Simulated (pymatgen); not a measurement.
# Rb₂AgI₃: powder lines of still and of vibrating atoms

Rb₂AgI₃ in the orthorhombic space group Pnma, a = 10.258 Å, b = 4.886 Å and c = 20.063 Å. The lines were computed for Cu Kα radiation (1.5418 Å) by kinematic theory, once with the atoms at rest and then with B factors that average 0.29 Å², 0.59 Å² and 1.17 Å². Each pattern is scaled to its strongest line; the right panel compares each line with its height for atoms at rest, relative to the line at the lowest angle.

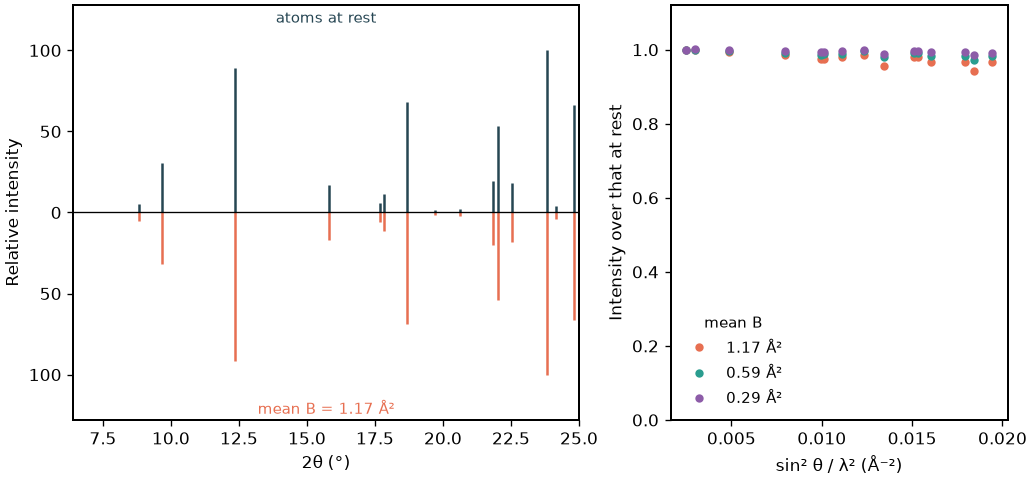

Thermal motion leaves every line where it is and weakens it by exp(−2B sin² θ/λ²), the more the higher the angle. (204) at 24.83°, the line at the highest angle that all runs share, keeps 97 % of its intensity when B averages 1.17 Å², measured against (002) at 8.81°. The formula with that mean B gives 96 %.

Wall times of the underlying runs (pymatgen, X-ray powder pattern, Rb2AgI3): 4 runs, 1.5 s each, on 1 thread of Arm Neoverse V1, shared host.
